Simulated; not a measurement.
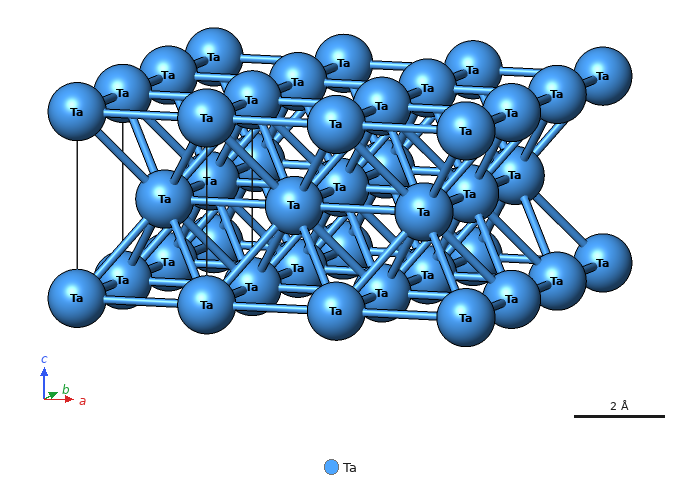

**Figure 1.** The structure (ball-and-stick view of the cell 2 times as large as that of the calculation, set on its symmetry axes, repeated 3 × 3 × 1, seen slightly off an axis). An atom can appear more than once, as a periodic image. Near neighbours in the periodic cell (some may lie outside the picture): Ta has 12 Ta at 3.03 to 3.07 Å.

## Field-gradient calculation of Ta

The run: field-gradient calculation of Ta (I4/mmm, 1 atom in the cell). Method and program: DFT, PBE, PAW with the program's default frozen-core files, scalar-relativistic, no spin polarisation.

The structure derives from an entry of the Crystallography Open Database. It belongs to a series of runs on one base structure; here: x and y stretched by +3 %, z held, PAW files.

Input
```yaml
crystal:
  lattice:
    - [0.0, 2.1733, 2.11]
    - [2.1733, 0.0, 2.11]
    - [2.1733, 2.1733, 0.0]
  atoms:
    - { symbol: Ta, position: [0.0, 0.0, 0.0] }
kpoints:
  mp_grid: { grid: [15, 15, 15] }
scf:
  occupations: { method: fermi_dirac, width: 0.08 }
hamiltonian:
  xc: pbe
  pseudopotentials: { kind: paw }
output:
  forces: true
  stress: true
  eigenvalues: true
  efg: { contact_densities: true }
  write_density: true
  write_potential: true
  elf: true
  volumetric_format: npy
```

Machine: 1 thread of Arm Neoverse V1, 24 GiB of memory available, shared host.

Launch command:
```bash
dft run input.yaml --threads 1 --pin off --max-ram 2048MiB --backend cpu --events-out ev --progress --plain --runs-dir out
```

Log
```
Ta: output.efg is read without spin–orbit coupling, which moves field gradients at and beside such atoms by some per cent and up to a factor of two; PAW files take it under magnetization.noncollinear and magnetization.spin_orbit
Engine: dft, aarch64-unknown-linux-gnu
Pseudopotentials: kind: paw
Pseudopotential: Ta, paw, valence charge 13, recommended cutoff 420 eV (normal), Ta.paw
Functional definition: PBE
  parameter kappa = 0.804
  parameter beta = 0.06672455060314922
  exchange = pbe_x(kappa = kappa, mu = beta*pi^2/3)
  correlation = pbe_c(beta = beta)
Crystal: 1 atoms, lattice volume = 19.932 Å³
Basis set: ecut = 420 eV, 387 PW (Γ), exchange–correlation on 48×48×48 points (8 copies of the dense FFT grid, shifted against one another)
Bands: 11, of which v1, the nominal top of the filled ones, is band 7 counted from 1 (6 counted from 0)
Symmetry: 16 space group operations
Space group: I4/mmm (ITA 139), of the structure as read, at distance tolerance 2.7e-5 Å
k-points: 288 of 3375
Non-local potential: Ta, projectors of the file, l = 0: 3, l = 1: 2, l = 2: 2, l = 3: 1
PAW form: soft (Blöchl's): semilocal exchange-correlation on the pseudo side does not see the compensation charge
PAW one-centre angular grid: Ta, 590 points (default); XC on 64 Gauss nodes
Initial density: superposition of atomic densities (neutral atoms: chi_scale 0, normalization atom), corrected by the library's trained network
Initial wavefunctions: pseudopotential atomic-orbital guess
Functional: x = pbe(κ = 0.804, μ = 0.2195149727645171), c = pbe(β = 0.06672455060314922)
SCF iter   1: F=—  HF=-9931.991703 eV  |F-HF|=—  |Δ(HF+E_count)|=         —  Δρ=3.06e-3  dr2=9.97e-4  ethr=1.77e-3  ⟨swp⟩=5.2  Hψ=17796  notcnv=0
preconditioner: auto → none  [metal: Δε(μ)=0.006 eV  Ē_g=7.378 eV  σ=0.080 eV  W_gap=0.02  n_scr=8 (ndim 8)  ℏωp=18.6 eV  f_vac=0.000  D(μ)=1.42/eV (n_scr^D=14)  sad-step TF]
SCF iter   2: F=—  HF=-9931.991840 eV  |F-HF|=—  |Δ(HF+E_count)|=   1.37e-4  Δρ=1.99e-3  dr2=4.48e-4  ethr=7.67e-6  ⟨swp⟩=2.4  Hψ=6562  notcnv=0
SCF iter   3: F=—  HF=-9931.991939 eV  |F-HF|=—  |Δ(HF+E_count)|=   9.89e-5  Δρ=4.77e-4  dr2=1.38e-5  ethr=3.44e-6  ⟨swp⟩=2.3  Hψ=4118  notcnv=0
SCF iter   4: F=—  HF=-9931.991937 eV  |F-HF|=—  |Δ(HF+E_count)|=   1.87e-6  Δρ=1.73e-4  dr2=1.68e-6  ethr=1.06e-7  ⟨swp⟩=1.3  Hψ=3567  notcnv=0
iter 5 did not close the SCF: its close was put off for the readings that it lacked (scf_convergence_deferred on its scf_iter line)
SCF iter   5: F=-9931.991937 eV  HF=-9931.991937 eV  |F-HF|=3.02e-8  |Δ(HF+E_count)|=   9.52e-8  Δρ=3.22e-5  dr2=8.72e-8  ethr=1.29e-8  ⟨swp⟩=2.2  Hψ=5052  notcnv=0
SCF iter   6: F=-9931.991937 eV  HF=-9931.991937 eV  |F-HF|=2.78e-9  |Δ(HF+E_count)|=   2.26e-8  Δρ=9.75e-6  dr2=6.68e-9  ethr=6.71e-10  ⟨swp⟩=6.0  Hψ=15208  notcnv=0
SCF 1 converged in 6 iterations: F = -9931.991937 eV  dr2 = 6.68e-9
  greatest PAW one-centre occupation: 0.999 electrons in one spin orbital (limit 2), on the Ta atom at site 0 (counted from 0), in its partial waves of l = 0
```

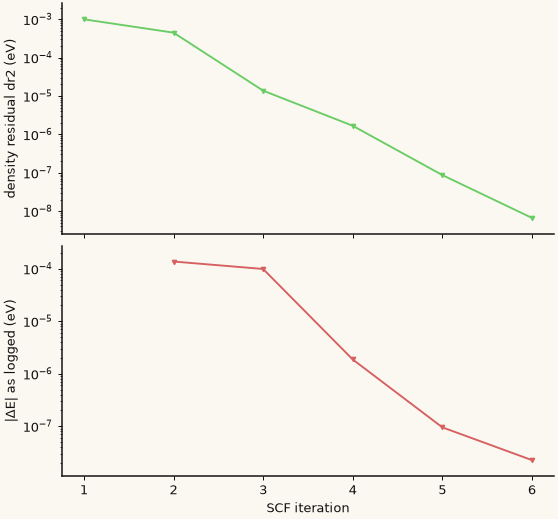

**Figure 2.** Convergence of the self-consistent field: density residual dr2 and size of the energy change against the SCF iteration. The residual falls at every step.

```
SCF converged after 6 iterations
Free energy (F): -9931.991937 eV
Harris-Foulkes:  -9931.991937 eV  (|F-HF|=2.78e-9)
Internal energy: -9931.962394 eV  (E = F + TS)
E sigma→0 (E₀):  -9931.977166 eV
Entropy (-TS):   -0.029543 eV (-29.543 meV/atom)
Fermi energy:    16.928492 eV
--- Per-component energies (eV) ---
  E_band       = -131.173636
  E_kinetic    = 362.712636
  E_local      = -604.751318  (includes V_loc(G=0)·N_el)
  E_nonlocal   = 13.584688
  E_hartree    = 205.936537
  E_xc         = -217.299353
  E_vxc        = -202.483132  (∫ρ·V_xc dr)
  E_paw        = -8395.983550  (= ΣΔE_a)
  E_vpaw       = -112.110064  (= ΣTr[D̂ρ^β])
  E_aug_tail   = 0.000160  (compensation charges beyond the density's cutoff)
  E_ewald      = -1296.162195
  E_smearing   = -0.029543  (= −TS)
  E_closure    = -0.000000  (closes the sum)
  Σ components = -9931.991937   (vs F -9931.991937, Δ=0.00e0)
--- Forces (eV/Å), atoms counted from 1 ---
  atom   1  Ta    -0.00000000     0.00000000     0.00000000
  max |Σ_I F_I| component: 1.97e-31 eV/Å
--- Stress (GPa, compression-positive) ---
       -8.552634       0.000000       0.000000
        0.000000      -8.552634       0.000000
        0.000000       0.000000     -12.002822
  P = ⅓ Tr σ = -9.7027 GPa (-97.027 kbar)
--- PAW observables at the nuclei: V_zz in 10²¹ V/m², potentials from the cell's mean, atoms counted from 1 ---
  atom   1  Ta V_zz =    +3.869043   η = 0.0000   by run symmetry: allowed
            electrostatic potential = -14498.526844 V   contact ρ = 8154554.331744 e/Å³
--- Band table (eV; the first three rows and the last of 288) ---
  k-point 0: bands = ["-50.7930", "-16.8563", "-16.8532", "-16.8532", "9.0775", "17.2839", "17.2839", "17.6411", "19.9121", "20.3937", "28.9476"]
  k-point 1: bands = ["-50.7901", "-16.8924", "-16.8592", "-16.8589", "9.2430", "17.1995", "17.3613", "17.6618", "19.8489", "20.3097", "29.2890"]
  k-point 2: bands = ["-50.7819", "-16.9987", "-16.8749", "-16.8710", "9.7182", "16.8907", "17.5407", "17.8134", "19.7436", "20.1351", "30.1176"]
  k-point 287: bands = ["-50.6983", "-17.6306", "-17.1959", "-17.1766", "12.9984", "13.9084", "19.5010", "21.9870", "22.8512", "23.3715", "26.3818"]
```

File rho_z.tsv
```
# z_ang	rho[e/angstrom^3]
# format = dft-planar-average/11
# lattice	0.000000000	2.173300000	2.110000000
# lattice	2.173300000	0.000000000	2.110000000
# lattice	2.173300000	2.173300000	0.000000000
# sites	1
# site	73	0.000000000	0.000000000	0.000000000
0.000000	1.183018e0
0.128063	1.168911e0
0.256126	1.121800e0
0.384189	1.033379e0
0.512252	9.033934e-1
0.640315	7.460091e-1
0.768378	5.860188e-1
0.896441	4.477397e-1
1.024503	3.458464e-1
1.152566	2.826444e-1
1.280629	2.496566e-1
1.408692	2.346139e-1
1.536755	2.301448e-1
1.664818	2.346139e-1
1.792881	2.496566e-1
1.920944	2.826444e-1
2.049007	3.458464e-1
2.177070	4.477397e-1
2.305133	5.860188e-1
2.433196	7.460091e-1
2.561259	9.033934e-1
2.689322	1.033379e0
2.817384	1.121800e0
2.945447	1.168911e0
```

File v_z.tsv
```
# z_ang	v_es[eV]	v_tot[eV]
# format = dft-planar-average/11
# xc	pbe
# density_cutoff_ev	1680
# datasets	Ta=:simpson_from_first_knot:soft
# lattice	0.000000000	2.173300000	2.110000000
# lattice	2.173300000	0.000000000	2.110000000
# lattice	2.173300000	2.173300000	0.000000000
# sites	1
# site	73	0.000000000	0.000000000	0.000000000
0.000000	-2.255282e0	-1.724851e1
0.128063	-1.842220e0	-1.674614e1
0.256126	-6.518439e-1	-1.528943e1
0.384189	1.176515e0	-1.301972e1
0.512252	3.436830e0	-1.016043e1
0.640315	5.896208e0	-6.989608e0
0.768378	8.344593e0	-3.779208e0
0.896441	1.063065e1	-7.652692e-1
1.024503	1.266093e1	1.869999e0
1.152566	1.435734e1	4.002136e0
1.280629	1.562130e1	5.517009e0
1.408692	1.636686e1	6.347717e0
1.536755	1.660135e1	6.589845e0
1.664818	1.636686e1	6.347717e0
1.792881	1.562130e1	5.517009e0
1.920944	1.435734e1	4.002136e0
2.049007	1.266093e1	1.869999e0
2.177070	1.063065e1	-7.652692e-1
2.305133	8.344593e0	-3.779208e0
2.433196	5.896208e0	-6.989608e0
2.561259	3.436830e0	-1.016043e1
2.689322	1.176515e0	-1.301972e1
2.817384	-6.518439e-1	-1.528943e1
2.945447	-1.842220e0	-1.674614e1
```

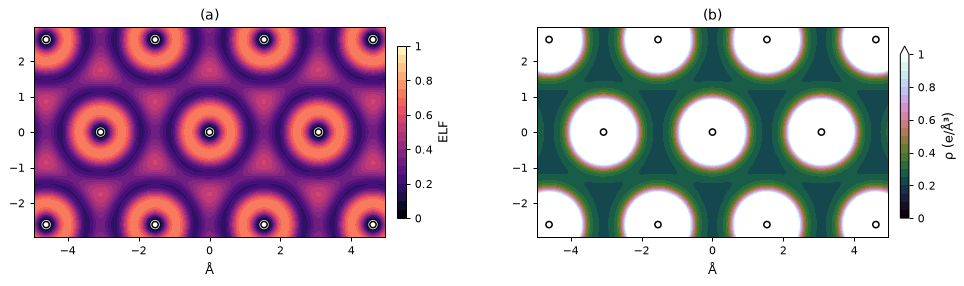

**Figure 3.** (a) ELF; (b) valence pseudo-density on the (011) plane of the conventional cell. Circles mark the nuclei in the plane (Ta). Atoms in the plane: Ta. Ta–Ta (3.03 Å): the density is about 0.25 e/Å³ at the midpoint; the ELF is about 0.35 at the midpoint; no shared electron pair. Ta–Ta (3.07 Å): ρ at the midpoint is about 0.24 e/Å³; the ELF is about 0.35 at the midpoint (no shared electron pair). Away from the nuclei the density in this plane falls to 0.23 e/Å³ at its lowest. The strong features right at Ta lie inside the PAW spheres (semicore, d or f shells) and say nothing about bonding. The fields are those of the smooth PAW valence density.

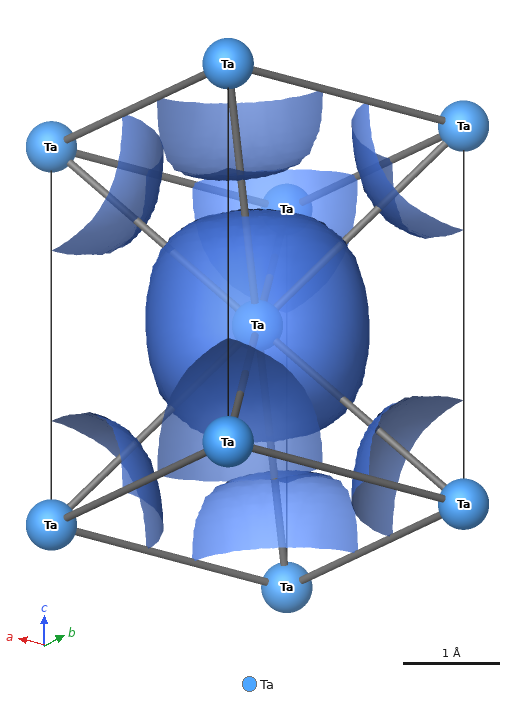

**Figure 4.** Isosurface of the valence pseudo-density at 0.3 e/Å³ (blue), seen at an oblique angle. Sticks mark near contacts. The outline is the cell set on symmetry axes. At this value the density breaks into separate islands; it holds about 80 % of the electrons treated as valence (semicore included). It is pinched off along the Ta–Ta (3.03 Å) and Ta–Ta (3.07 Å) contacts. On the grid the lowest density along these lines, outside the cores, is 0.25 e/Å³ (Ta–Ta, 3.03 Å) and 0.24 e/Å³ (Ta–Ta, 3.07 Å).

Summary

- outcome: converged
- space group (tolerance 0.01 Å): I4/mmm (139)
- electrons treated: 13
- free energy: −9931.9919 eV
- Fermi energy: 16.928 eV
- pressure: −9.70 GPa
- field gradient V_zz (10²¹ V/m²): Ta 3.87
- largest force (length of the vector): under 0.001 eV/Å
- wall time: 6.6 s
- peak memory: 0.38 GiB

Notes

The program warns: the field gradients leave out spin–orbit coupling. Spin–orbit coupling is left out, which matters for Ta. The cell is under a tension of 9.7 GPa at this level, so it is not at its equilibrium volume.
